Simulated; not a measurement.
**ZnO: a line through an energy map**

How does the energy of ZnO (P6_3mc, No. 186; 4 atoms in the cell) vary with normal strain along z, at engineering shear strain xz = 0 %?

Computed with an electronic-structure code (DFT LDA, scalar-relativistic, plane waves, PAW, unless a step's input says otherwise).

**1. The system as given**

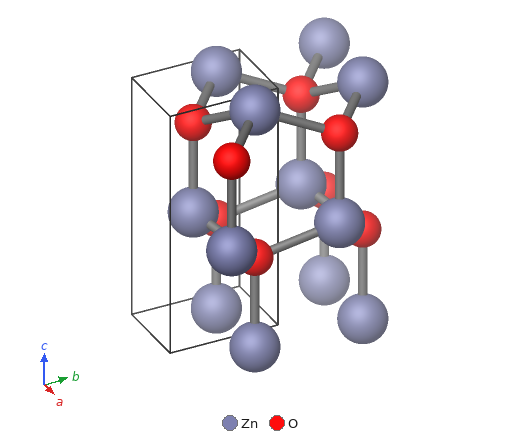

Start, viewed slightly off an axis; zinc blue, oxygen red. 2×2×1 cells are drawn. Atoms on the faces are drawn again on the opposite ones.

Structure file:

```cif
data_structure
_symmetry_space_group_name_H-M 'P 1'
_symmetry_Int_Tables_number 1
_cell_length_a 3.1872
_cell_length_b 3.1872
_cell_length_c 5.1532
_cell_angle_alpha 90.000
_cell_angle_beta 90.000
_cell_angle_gamma 120.000
_cell_volume 45.33
loop_
_atom_site_label
_atom_site_type_symbol
_atom_site_fract_x
_atom_site_fract_y
_atom_site_fract_z
_atom_site_occupancy
Zn1 Zn 0.33333 0.66667 0.00185 1
Zn2 Zn 0.66667 0.33333 0.50185 1
O1 O 0.33333 0.66667 0.38025 1
O2 O 0.66667 0.33333 0.88025 1
```

**2. Plan of the line**

The energy is mapped over two homogeneous strains (x along [1 0 0], y along [1 2 0], z along [0 0 1] of the conventional cell).

- engineering shear strain xz: 7 values from −30 to 30 %
- normal strain along z: 7 values from −11.0 to 11.0 %

Nothing else is relaxed (fractional coordinates fixed). Energies count from the relaxed crystal. Points are written as (first, second).

**3. Point (0 %, −11.0 %)**

The input, input.yaml:

```yaml
crystal:
  lattice:
    - [3.1871780739, 0.0, 0.0]
    - [-1.5935890369, 2.7601771784, 0.0]
    - [0.0, 0.0, 4.5863414699]
  atoms:
    - { symbol: Zn, position: [0.3333333333, 0.6666666667, 0.0018514197] }
    - { symbol: Zn, position: [0.6666666667, 0.3333333333, 0.5018514197] }
    - { symbol: O, position: [0.3333333333, 0.6666666667, 0.3802485803] }
    - { symbol: O, position: [0.6666666667, 0.3333333333, 0.8802485803] }
basis:
  ecutwfc: 520.0
kpoints:
  mp_grid: { grid: [12, 12, 6] }
hamiltonian:
  xc: lda
  pseudopotentials: { kind: paw, paw: { folder: soft_1 } }
scf:
  occupations: { method: gaussian, width: 0.05 }
output:
  forces: true
  stress: true
  eigenvalues: true
```

The run is started by

```
$ dft run input.yaml --threads 1 --pin off --max-ram 2048MiB --backend cpu --events-out ev --progress --plain --runs-dir out
```

The log of the run:

```text
Warning: <dir> the record states the generating functional pbe (its physics header spells it `PBE`), which answers neither for hamiltonian.xc's functional nor for the lda family's — results may be inconsistent (PPs are generated against a specific XC)
Warning: <dir> the record states the generating functional pbe (its physics header spells it `PBE`), which answers neither for hamiltonian.xc's functional nor for the lda family's — results may be inconsistent (PPs are generated against a specific XC)
Warning: RAYON_NUM_THREADS=1 ignored (pool sized by the plan → 1); use --threads N
Engine: dft, aarch64-unknown-linux-gnu
Pseudopotentials: kind: paw
Pseudopotential: Zn, paw, valence charge 12, recommended cutoff 420 eV (normal), <dir>
Pseudopotential: O, paw, valence charge 6, recommended cutoff 420 eV (normal), <dir>
Functional definition: SPW92
  exchange = slater_x
  correlation = pw_c
Crystal: 4 atoms, lattice volume = 40.347 Å³
Basis set: ecut = 520 eV, 1079 PW (Γ)
Bands: 22, of which v1, the nominal top of the filled ones, is band 18 counted from 1 (17 counted from 0)
Symmetry: 12 space group operations
Space group: P63mc (ITA 186), of the structure as read, at distance tolerance 3.4e-5 Å
k-points: 76 of 864 (time reversal used)
Non-local potential: Zn, projectors of the file, l = 0: 2, l = 1: 2, l = 2: 3, l = 3: 1
Non-local potential: O, projectors of the file, l = 0: 2, l = 1: 2, l = 2: 1
PAW form: soft (Blöchl's): semilocal exchange-correlation on the pseudo side does not see the compensation charge
PAW frozen core: Zn, regenerated for the run's functional, and the local potential with it (the file was generated under x = pbe(κ = 0.804, μ = 0.2195149727645171), c = pbe(β = 0.06672455060314922))
PAW frozen core: O, regenerated for the run's functional, and the local potential with it (the file was generated under x = pbe(κ = 0.804, μ = 0.2195149727645171), c = pbe(β = 0.06672455060314922))
PAW one-centre angular grid: Zn, 590 points (default); XC on 64 Gauss nodes
PAW one-centre angular grid: O, 110 points (default); XC on 64 Gauss nodes
Initial density: superposition of atomic densities (chi_scale 0.1, normalization cell, long waves kept (reshape's long-wave potential 0.00 eV rms))
Initial wavefunctions: pseudopotential atomic-orbital guess
Functional: x = slater, c = lda
SCF iter   1: F=—  HF=-7604.036447 eV  |F-HF|=—  |Δ(HF+E_count)|=         —  Δρ=1.13e-1  dr2=2.81e0  ethr=3.10e-3  ⟨swp⟩=6.1  Hψ=9058  notcnv=0
preconditioner: auto → Resta (q_TF=auto, 2.677 Å⁻¹)  ε∞=6.6  [insulator: Δε(μ)=1.773 eV  Ē_g=14.860 eV  σ=0.050 eV  W_gap=1.00  n_scr=20 (ndim 8)  ℏωp=35.1 eV  f_vac=0.000  D(μ)=0.00/eV (n_scr^D=0)  ε∞_Penn≈6.6]
SCF iter   2: F=—  HF=-7603.289422 eV  |F-HF|=—  |Δ(HF+E_count)|=   7.47e-1  Δρ=2.51e-2  dr2=2.19e-1  ethr=3.10e-3  ⟨swp⟩=2.6  Hψ=3917  notcnv=0
SCF iter   3: F=—  HF=-7603.166435 eV  |F-HF|=—  |Δ(HF+E_count)|=   1.23e-1  Δρ=2.03e-2  dr2=1.36e-1  ethr=6.07e-4  ⟨swp⟩=2.0  Hψ=3800  notcnv=0
SCF iter   4: F=—  HF=-7603.141990 eV  |F-HF|=—  |Δ(HF+E_count)|=   2.44e-2  Δρ=8.57e-3  dr2=1.41e-2  ethr=3.79e-4  ⟨swp⟩=2.4  Hψ=3222  notcnv=0
SCF iter   5: F=—  HF=-7603.149989 eV  |F-HF|=—  |Δ(HF+E_count)|=   8.00e-3  Δρ=3.72e-3  dr2=3.18e-3  ethr=3.92e-5  ⟨swp⟩=2.0  Hψ=3795  notcnv=0
SCF iter   6: F=—  HF=-7603.149210 eV  |F-HF|=—  |Δ(HF+E_count)|=   7.79e-4  Δρ=1.37e-3  dr2=4.11e-4  ethr=8.83e-6  ⟨swp⟩=2.4  Hψ=3077  notcnv=0
SCF iter   7: F=—  HF=-7603.149300 eV  |F-HF|=—  |Δ(HF+E_count)|=   8.99e-5  Δρ=3.07e-4  dr2=2.34e-5  ethr=1.14e-6  ⟨swp⟩=2.0  Hψ=2875  notcnv=0
SCF iter   8: F=—  HF=-7603.149300 eV  |F-HF|=—  |Δ(HF+E_count)|=   1.91e-7  Δρ=3.96e-5  dr2=6.50e-7  ethr=6.51e-8  ⟨swp⟩=2.0  Hψ=2873  notcnv=0
SCF iter   9: F=-7603.149300 eV  HF=-7603.149300 eV  |F-HF|=2.16e-9  |Δ(HF+E_count)|=   6.17e-8  Δρ=6.59e-6  dr2=1.51e-8  ethr=2.78e-10  ⟨swp⟩=7.0  Hψ=9225  notcnv=0
SCF 1 converged in 9 iterations: F = -7603.149300 eV  dr2 = 1.51e-8
SCF converged after 9 iterations
Free energy (F): -7603.149300 eV
Harris-Foulkes:  -7603.149300 eV  (|F-HF|=2.16e-9)
Internal energy: -7603.149300 eV  (E = F + TS)
E sigma→0 (E₀):  -7603.149300 eV
Fermi energy:    9.946755 eV
--- Per-component energies (eV) ---
  E_band       = 120.797702
  E_kinetic    = 641.237523
  E_local      = -4220.632758  (includes V_loc(G=0)·N_el)
  E_nonlocal   = 1767.448018
  E_hartree    = 1582.431693
  E_xc         = -298.537905
  E_vxc        = -287.157229  (∫ρ·V_xc dr)
  E_paw        = -3961.480833  (= ΣΔE_a)
  E_vpaw       = -944.964432  (= ΣTr[D̂ρ^β])
  E_aug_tail   = 0.000572  (compensation charges beyond the density's cutoff)
  E_ewald      = -3116.923740
  E_core_change = 3.308130  (= ΣΔE_core)
  E_smearing   = -0.000000  (= −TS)
  E_closure    = -0.000000  (closes the sum)
  Σ components = -7603.149300   (vs F -7603.149300, Δ=0.00e0)
--- Forces (eV/Å), atoms counted from 1 ---
  atom   1  Zn     0.00000000    -0.00000000    -2.79383253
  atom   2  Zn    -0.00000000    -0.00000000    -2.79383253
  atom   3  O     -0.00000000     0.00000000     2.79382510
  atom   4  O      0.00000000     0.00000000     2.79382510
  max |Σ_I F_I| component: 1.49e-5 eV/Å
--- Stress (GPa, compression-positive) ---
       11.875774      -0.000000      -0.000000
       -0.000000      11.875774       0.000000
       -0.000000       0.000000      63.549366
  P = ⅓ Tr σ = 29.1003 GPa (291.003 kbar)
--- Band table (eV; the first three rows and the last of 76) ---
  k-point 0: bands = ["-9.9499", "-8.6203", "2.6041", "2.7114", "2.7294", "2.7294", "3.0588", "3.0588", "4.2982", "4.2982", "4.7044", "4.7044", "5.0152", "7.9744", "7.9744", "9.3372", "9.3372", "9.4434", "10.4501", "14.7045", "19.2511", "21.9051"]
  k-point 1: bands = ["-9.8648", "-8.7121", "2.3925", "2.5950", "2.7302", "2.7302", "3.0116", "3.0116", "4.3460", "4.3460", "4.7033", "4.7033", "5.4863", "8.0687", "8.0687", "8.9341", "9.2520", "9.2520", "11.1370", "14.5705", "19.3729", "21.8689"]
  k-point 2: bands = ["-9.6288", "-8.9619", "2.1375", "2.3360", "2.7478", "2.7478", "2.9062", "2.9062", "4.4625", "4.4625", "4.6744", "4.6744", "6.4386", "8.2073", "8.3266", "8.3266", "9.0131", "9.0131", "12.2472", "14.1211", "19.8896", "21.8876"]
  k-point 75: bands = ["-8.6773", "-8.6773", "2.1079", "2.1079", "2.8351", "2.8351", "3.4304", "3.4304", "4.3869", "4.3869", "5.1185", "5.1185", "5.4363", "5.4363", "6.2919", "6.2919", "8.3363", "8.3363", "17.4233", "17.4233", "18.3060", "18.3060"]
```

It took 20 s on 1 thread of Arm Neoverse N1, shared host; peak memory 0.36 GiB.

On the map this point reads 206 meV/atom.

**4. Grid point (0 %, −7.3 %)**

input.yaml: that of step 3 with these lines changed.

```diff
@@ -4,3 +4,3 @@
     - [-1.5935890369, 2.7601771784, 0.0]
-    - [0.0, 0.0, 4.5863414699]
+    - [0.0, 0.0, 4.7754636406]
   atoms:
```

The run is started by

```
$ dft run input.yaml --threads 1 --pin off --max-ram 2048MiB --backend cpu --events-out ev --progress --plain --runs-dir out
```

The log of the run:

```text
[... 36 lines left out ...]
SCF 1 converged in 9 iterations: F = -7603.652430 eV  dr2 = 2.73e-8
SCF converged after 9 iterations
Free energy (F): -7603.652430 eV
Harris-Foulkes:  -7603.652430 eV  (|F-HF|=9.98e-9)
Internal energy: -7603.652430 eV  (E = F + TS)
E sigma→0 (E₀):  -7603.652430 eV
Fermi energy:    9.192184 eV
--- Per-component energies (eV) ---
  E_band       = 102.080549
  E_kinetic    = 637.247355
  E_local      = -4268.254681  (includes V_loc(G=0)·N_el)
  E_nonlocal   = 1766.312502
  E_hartree    = 1598.224647
  E_xc         = -297.398722
  E_vxc        = -285.716746  (∫ρ·V_xc dr)
  E_paw        = -3960.706041  (= ΣΔE_a)
  E_vpaw       = -943.965775  (= ΣTr[D̂ρ^β])
  E_aug_tail   = 0.000523  (compensation charges beyond the density's cutoff)
  E_ewald      = -3082.386143
  E_core_change = 3.308130  (= ΣΔE_core)
  E_smearing   = -0.000000  (= −TS)
  E_closure    = -0.000000  (closes the sum)
  Σ components = -7603.652430   (vs F -7603.652430, Δ=0.00e0)
--- Forces (eV/Å), atoms counted from 1 ---
  atom   1  Zn     0.00000000    -0.00000000    -1.38455567
  atom   2  Zn    -0.00000000     0.00000000    -1.38455567
  atom   3  O     -0.00000000     0.00000000     1.38454880
  atom   4  O      0.00000000    -0.00000000     1.38454880
  max |Σ_I F_I| component: 1.37e-5 eV/Å
--- Stress (GPa, compression-positive) ---
        6.968285       0.000000       0.000000
        0.000000       6.968285       0.000000
        0.000000       0.000000      34.935864
  P = ⅓ Tr σ = 16.2908 GPa (162.908 kbar)
--- Band table (eV; the first three rows and the last of 76) ---
  k-point 0: bands = ["-10.2253", "-9.0656", "2.1535", "2.2913", "2.2913", "2.2967", "2.5762", "2.5762", "3.7676", "3.7676", "4.1113", "4.1113", "4.4022", "7.4897", "7.4897", "8.6660", "8.6660", "8.7077", "9.6766", "14.0143", "17.9530", "21.3864"]
  k-point 1: bands = ["-10.1520", "-9.1474", "1.9963", "2.2022", "2.2959", "2.2959", "2.5403", "2.5403", "3.8043", "3.8043", "4.1050", "4.1050", "4.8056", "7.5705", "7.5705", "8.1819", "8.5907", "8.5907", "10.3423", "13.8447", "18.1008", "21.3670"]
  k-point 2: bands = ["-9.9484", "-9.3680", "1.8069", "1.9892", "2.3187", "2.3187", "2.4573", "2.4573", "3.8952", "3.8952", "4.0721", "4.0721", "5.6644", "7.4188", "7.7910", "7.7910", "8.3817", "8.3817", "11.4118", "13.3205", "18.6476", "21.4071"]
  k-point 75: bands = ["-9.0387", "-9.0387", "1.8643", "1.8643", "2.4332", "2.4332", "3.0412", "3.0412", "3.8196", "3.8196", "4.5094", "4.5094", "4.7700", "4.7700", "5.6665", "5.6665", "7.5026", "7.5026", "16.7117", "16.7117", "17.4392", "17.4392"]
```

Wall time 22 s (1 thread of Arm Neoverse N1, shared host); peak memory 0.36 GiB.

That is 80 meV/atom from the zero.

**5. Grid point (0 %, −3.7 %)**

input.yaml: that of step 4 with these lines changed.

```diff
@@ -4,3 +4,3 @@
     - [-1.5935890369, 2.7601771784, 0.0]
-    - [0.0, 0.0, 4.7754636406]
+    - [0.0, 0.0, 4.9640704921]
   atoms:
```

The run is started by

```
$ dft run input.yaml --threads 1 --pin off --max-ram 2048MiB --backend cpu --events-out ev --progress --plain --runs-dir out
```

The log of the run:

```text
Warning: <dir> the record states the generating functional pbe (its physics header spells it `PBE`), which answers neither for hamiltonian.xc's functional nor for the lda family's — results may be inconsistent (PPs are generated against a specific XC)
Warning: <dir> the record states the generating functional pbe (its physics header spells it `PBE`), which answers neither for hamiltonian.xc's functional nor for the lda family's — results may be inconsistent (PPs are generated against a specific XC)
Warning: RAYON_NUM_THREADS=1 ignored (pool sized by the plan → 1); use --threads N
[... 7 set-up lines as earlier in the session ...]
Crystal: 4 atoms, lattice volume = 43.670 Å³
Basis set: ecut = 520 eV, 1153 PW (Γ)
Bands: 22, of which v1, the nominal top of the filled ones, is band 18 counted from 1 (17 counted from 0)
[... 1 set-up line as earlier in the session ...]
Space group: P63mc (ITA 186), of the structure as read, at distance tolerance 3.5e-5 Å
k-points: 76 of 864 (time reversal used)
[... 10 set-up lines as earlier in the session ...]
SCF iter   1: F=—  HF=-7604.828232 eV  |F-HF|=—  |Δ(HF+E_count)|=         —  Δρ=1.12e-1  dr2=2.93e0  ethr=3.10e-3  ⟨swp⟩=6.1  Hψ=8831  notcnv=0
preconditioner: auto → Resta (q_TF=auto, 2.642 Å⁻¹)  ε∞=6.5  [insulator: Δε(μ)=1.491 eV  Ē_g=14.371 eV  σ=0.050 eV  W_gap=1.00  n_scr=22 (ndim 8)  ℏωp=33.7 eV  f_vac=0.000  D(μ)=0.00/eV (n_scr^D=0)  ε∞_Penn≈6.5]
SCF iter   2: F=—  HF=-7604.037632 eV  |F-HF|=—  |Δ(HF+E_count)|=   7.91e-1  Δρ=2.35e-2  dr2=2.14e-1  ethr=3.10e-3  ⟨swp⟩=2.8  Hψ=3942  notcnv=0
SCF iter   3: F=—  HF=-7603.914033 eV  |F-HF|=—  |Δ(HF+E_count)|=   1.24e-1  Δρ=1.91e-2  dr2=1.31e-1  ethr=5.95e-4  ⟨swp⟩=2.0  Hψ=3800  notcnv=0
SCF iter   4: F=—  HF=-7603.894096 eV  |F-HF|=—  |Δ(HF+E_count)|=   1.99e-2  Δρ=8.47e-3  dr2=1.41e-2  ethr=3.65e-4  ⟨swp⟩=2.3  Hψ=3212  notcnv=0
SCF iter   5: F=—  HF=-7603.903399 eV  |F-HF|=—  |Δ(HF+E_count)|=   9.30e-3  Δρ=2.89e-3  dr2=3.13e-3  ethr=3.92e-5  ⟨swp⟩=2.0  Hψ=3797  notcnv=0
SCF iter   6: F=—  HF=-7603.902547 eV  |F-HF|=—  |Δ(HF+E_count)|=   8.52e-4  Δρ=1.33e-3  dr2=4.10e-4  ethr=8.70e-6  ⟨swp⟩=2.4  Hψ=2988  notcnv=0
SCF iter   7: F=—  HF=-7603.902609 eV  |F-HF|=—  |Δ(HF+E_count)|=   6.20e-5  Δρ=2.02e-4  dr2=1.40e-5  ethr=1.14e-6  ⟨swp⟩=2.6  Hψ=3133  notcnv=0
SCF iter   8: F=—  HF=-7603.902615 eV  |F-HF|=—  |Δ(HF+E_count)|=   5.44e-6  Δρ=4.52e-5  dr2=7.98e-7  ethr=3.88e-8  ⟨swp⟩=2.0  Hψ=2657  notcnv=0
SCF iter   9: F=-7603.902615 eV  HF=-7603.902615 eV  |F-HF|=7.18e-9  |Δ(HF+E_count)|=   5.67e-8  Δρ=7.67e-6  dr2=1.83e-8  ethr=2.78e-10  ⟨swp⟩=6.8  Hψ=9133  notcnv=0
SCF 1 converged in 9 iterations: F = -7603.902615 eV  dr2 = 1.83e-8
SCF converged after 9 iterations
Free energy (F): -7603.902615 eV
Harris-Foulkes:  -7603.902615 eV  (|F-HF|=7.18e-9)
Internal energy: -7603.902615 eV  (E = F + TS)
E sigma→0 (E₀):  -7603.902615 eV
Fermi energy:    8.505842 eV
--- Per-component energies (eV) ---
  E_band       = 84.491771
  E_kinetic    = 633.872205
  E_local      = -4318.468129  (includes V_loc(G=0)·N_el)
  E_nonlocal   = 1765.428621
  E_hartree    = 1615.578529
  E_xc         = -296.382887
  E_vxc        = -284.426618  (∫ρ·V_xc dr)
  E_paw        = -3960.038626  (= ΣΔE_a)
  E_vpaw       = -943.078450  (= ΣTr[D̂ρ^β])
  E_aug_tail   = 0.000563  (compensation charges beyond the density's cutoff)
  E_ewald      = -3047.201021
  E_core_change = 3.308130  (= ΣΔE_core)
  E_smearing   = -0.000000  (= −TS)
  E_closure    = -0.000000  (closes the sum)
  Σ components = -7603.902615   (vs F -7603.902615, Δ=0.00e0)
--- Forces (eV/Å), atoms counted from 1 ---
  atom   1  Zn    -0.00000000     0.00000000    -0.50603160
  atom   2  Zn     0.00000000    -0.00000000    -0.50603160
  atom   3  O     -0.00000000     0.00000000     0.50602862
  atom   4  O     -0.00000000     0.00000000     0.50602862
  max |Σ_I F_I| component: 5.96e-6 eV/Å
--- Stress (GPa, compression-positive) ---
        3.101322      -0.000000       0.000000
       -0.000000       3.101322      -0.000000
        0.000000      -0.000000      14.526580
  P = ⅓ Tr σ = 6.9097 GPa (69.097 kbar)
--- Band table (eV; the first three rows and the last of 76) ---
  k-point 0: bands = ["-10.4938", "-9.4895", "1.7485", "1.8668", "1.8668", "1.8906", "2.1117", "2.1117", "3.2584", "3.2584", "3.5446", "3.5446", "3.8343", "7.0428", "7.0428", "8.0222", "8.0516", "8.0516", "8.9581", "13.3755", "16.7645", "20.9127"]
  k-point 1: bands = ["-10.4307", "-9.5610", "1.6292", "1.8151", "1.8734", "1.8734", "2.0841", "2.0841", "3.2866", "3.2866", "3.5361", "3.5361", "4.1843", "7.1117", "7.1117", "7.4783", "7.9861", "7.9861", "9.6114", "13.1687", "16.9434", "20.9062"]
  k-point 2: bands = ["-10.2553", "-9.7534", "1.4852", "1.6428", "1.8983", "1.8983", "2.0184", "2.0184", "3.3574", "3.3574", "3.5033", "3.5033", "4.9618", "6.6860", "7.2994", "7.2994", "7.8050", "7.8050", "10.6488", "12.5771", "17.5260", "20.1472"]
  k-point 75: bands = ["-9.3848", "-9.3848", "1.6214", "1.6214", "2.0318", "2.0318", "2.6555", "2.6555", "3.2808", "3.2808", "3.9281", "3.9281", "4.1574", "4.1574", "5.1072", "5.1072", "6.7661", "6.7661", "16.0408", "16.0408", "16.5137", "16.5137"]
```

It took 23 s on 1 thread of Arm Neoverse N1, shared host; peak memory 0.37 GiB.

On the map this point reads 18 meV/atom.

(Part 1 of 2 ends here.)
